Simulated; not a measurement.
# CH5BN: single-point calculation

CH5BN, multiplicity 2, SMILES [CH2]BN, computed with UKS PBE-D4/def2-TZVPP.

The geometry is a minimum found at another level. The geometry comes from this level: PBE0-D4/def2-TZVP.

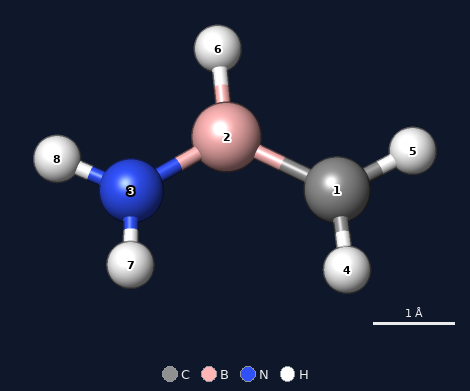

*The structure (ball-and-stick view, seen at a tilt; atoms are numbered from 1 in the order of the input).*

### Input
```yaml
crystal:
  periodic: [false, false, false]
  atoms:
    - {symbol: C, position_ang: [-0.862731, 0.700142, -0.679691]}
    - {symbol: B, position_ang: [0.036230, 0.250607, 0.474496]}
    - {symbol: N, position_ang: [0.844516, -0.884972, 0.347484]}
    - {symbol: H, position_ang: [-0.917697, 0.174359, -1.631178]}
    - {symbol: H, position_ang: [-1.503268, 1.574058, -0.620564]}
    - {symbol: H, position_ang: [0.078178, 0.848531, 1.513824]}
    - {symbol: H, position_ang: [0.876581, -1.449693, -0.485103]}
    - {symbol: H, position_ang: [1.448190, -1.213032, 1.080722]}
basis:
  gaussian: {orbitals: def2-TZVPP}
magnetization: {spin_polarized: true, initial_magnetization: 1}
hamiltonian: {xc: pbe, dispersion: d4}
```

Run on 2 threads of Arm Neoverse N1, 23 GiB of memory available, shared host.

Launched with:
```bash
dft run in.yaml --threads 2 --pin off --events-out ev --progress --plain --max-ram 4352MiB
```

### Log
```
Functional definition: PBE
  name "PBE"
  cite "Perdew, Burke & Ernzerhof, Phys. Rev. Lett. 77, 3865 (1996) doi:10.1103/PhysRevLett.77.3865"
  parent pbe
  parameter kappa = 0.804
  parameter beta = 0.06672455060314922
  exchange = pbe_x(kappa = kappa, mu = beta*pi^2/3)
  correlation = pbe_c(beta = beta)
799 factors; their error is unknown
mean field evaluation 1: about -3269.7062 eV, gradient 5.2e1 eV
mean field evaluation 2: about -3246.3402 eV, gradient 8.2e1 eV
mean field evaluation 4: about -3280.7710 eV, gradient 9.3e0 eV
mean field evaluation 8: about -3281.1900 eV, gradient 2.8e-1 eV
mean field evaluation 16: about -3281.1903 eV, gradient 4.3e-5 eV
mean field -3281.19026105 eV, -120.5815180228 hartree, gradient 1.8e-5 eV, S^2 0.753893; 0 other end points of the search recorded, 0 dependent functions left out
reference -3281.19029873 eV, -120.5815194075 hartree; 12, 11 occupied and 151, 152 virtual orbitals, 799 factors
Total energy: -3281.28354063 eV, -120.5849459842 hartree
```

### Results in brief

```csv
quantity,value
outcome,converged
total energy,−3281.2835 eV
mean-field energy,−3281.1903 eV
dispersion energy,−0.0932 eV
⟨S²⟩,0.754
SCF solution under orbital rotations,stable
wall time,3.3 s (CPU time 6.3 s)
peak memory,0.17 GiB
```
